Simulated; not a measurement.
## Run report: SbH3, single-point calculation

SbH3, computed with RKS B3LYP-D4/def2-TZVPPD.

The input adds 3 ghost centres (basis functions without nuclei or electrons, not drawn) at the places of a partner molecule, so the energy is that in the basis of the pair. The geometry: rigid move from PBE0-D4/def2-TZVP.

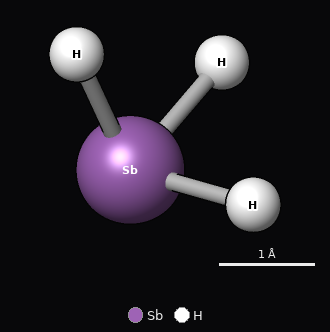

Figure 1. The structure as given in the input (ball-and-stick view, seen at a tilt). Sticks mark near contacts.

### Input file
```yaml
crystal:
  periodic: [false, false, false]
  atoms:
    - {symbol: Sb, position_ang: [-0.012244, 0.247870, 2.328421]}
    - {symbol: H, position_ang: [1.340786, -0.191038, 1.383102]}
    - {symbol: H, position_ang: [-0.364366, 1.552736, 1.281641]}
    - {symbol: H, position_ang: [-1.024613, -0.792939, 1.428276]}
basis:
  gaussian:
    orbitals: "def2-TZVPPD.json"
    ghost_atoms:
      - {symbol: S, position_ang: [0.051020, -0.096088, -2.444191]}
      - {symbol: H, position_ang: [-0.021643, 0.637910, -1.322823]}
      - {symbol: H, position_ang: [0.022457, -1.243453, -1.750074]}
hamiltonian: {xc: {name: B3LYP}, dispersion: d4}
```

Run on 2 threads of Arm Neoverse V2, 23 GiB of memory available, shared host.

Launch command:
```bash
dft run in.yaml --threads 2 --pin off --events-out ev --progress --plain --max-ram 5222MiB
```

### Output
```
Functional definition: B3LYP
  name "B3LYP"
  cite "Stephens, Devlin, Chabalowski & Frisch, J. Phys. Chem. 98, 11623 (1994) doi:10.1021/j100096a001"
  cite "Becke, Phys. Rev. A 38, 3098 (1988) doi:10.1103/PhysRevA.38.3098"
  cite "Lee, Yang & Parr, Phys. Rev. B 37, 785 (1988) doi:10.1103/PhysRevB.37.785"
  cite "Vosko, Wilk & Nusair, Can. J. Phys. 58, 1200 (1980) doi:10.1139/p80-159"
  parameter a0 = 0.2
  parameter ax = 0.72
  parameter ac = 0.81
  exchange = (1 - a0 - ax)*slater_x + ax*b88_x + a0*exact_x
  correlation = (1 - ac)*vwn_rpa_c + ac*lyp_c
1079 factors; their error is unknown
mean field evaluation 1: about -6587.9015 eV, gradient 1.0e1 eV
mean field evaluation 2: about -6588.0680 eV, gradient 8.7e0 eV
mean field evaluation 4: about -6588.2547 eV, gradient 2.8e-1 eV
mean field evaluation 8: about -6588.3868 eV, gradient 4.9e-3 eV
mean field -6588.38681193 eV, -242.1187495693 hartree, gradient 7.0e-6 eV, S^2 0.000000; 0 other end points of the search recorded, 0 dependent functions left out
reference -6588.38703781 eV, -242.1187578703 hartree; 13, 13 occupied and 179, 179 virtual orbitals, 1079 factors
Total energy: -6588.45590469 eV, -242.1212886815 hartree
```

### Results in brief

| quantity | value |
| --- | --- |
| outcome | converged |
| total energy | −6588.4559 eV |
| mean-field energy | −6588.3870 eV |
| dispersion energy | −0.0689 eV |
| SCF solution under orbital rotations | stable |
| wall time | 1.7 s (CPU time 3.2 s) |
| peak memory | 0.4 GiB |
